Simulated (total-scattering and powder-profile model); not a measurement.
# How small crystallites broaden the lines of Ti₂CdC

Ti₂CdC in the hexagonal space group P6₃/mmc, with a = 3.090 Å and c = 14.463 Å (computed by DFT). The lines were simulated for Cu Kα₁ and Kα₂ radiation with everything equal but the crystallites: large ones, ones of 30 nm and 20 nm, and ones with a microstrain of 0.4 %. The left panel shows the shape that the simulation gives one line, without its neighbours; the right one shows the widths of all lines. All widths are those of the Kα₁ line alone; the Kα₂ line beside it widens the peak that is measured.

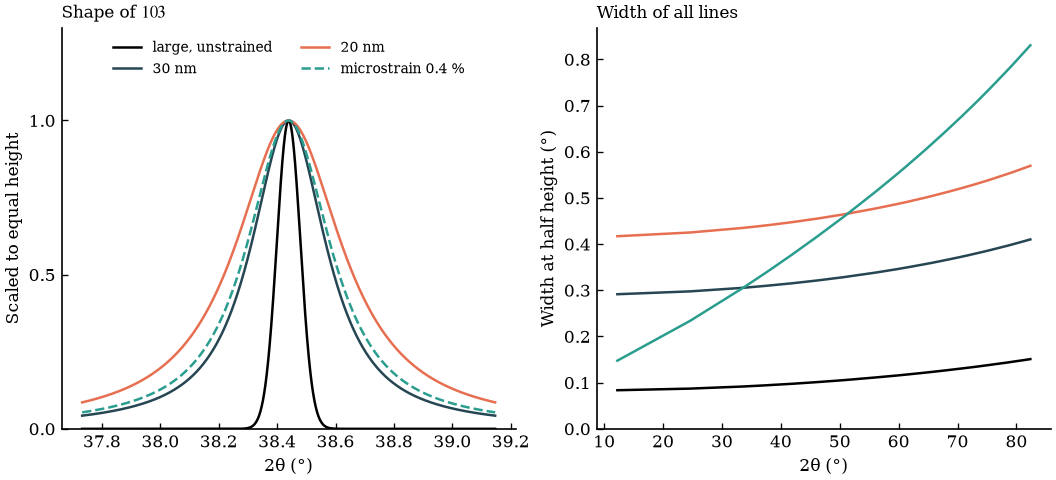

(103) at 38.4° is 0.095° wide for large, unstrained crystallites, which is the instrument's share, and 0.442° for crystallites of 20 nm. Scherrer's formula D = 0.9λ/(β cos θ), with the difference of 0.347° as β, gives 24 nm against the 20 nm put in; the two widths don't simply add, since the instrument's part is Gaussian and that of the size Lorentzian. Microstrain, a spread of the lattice constants, broadens lines by 4ε tan θ and so acts most at high angles (0.148° to 0.831° wide over this range at 0.4 %), while the size broadens them by 1/cos θ, nearly evenly at low angles. That difference tells the two apart. The run says nothing on whether this crystal structure is the stable one.
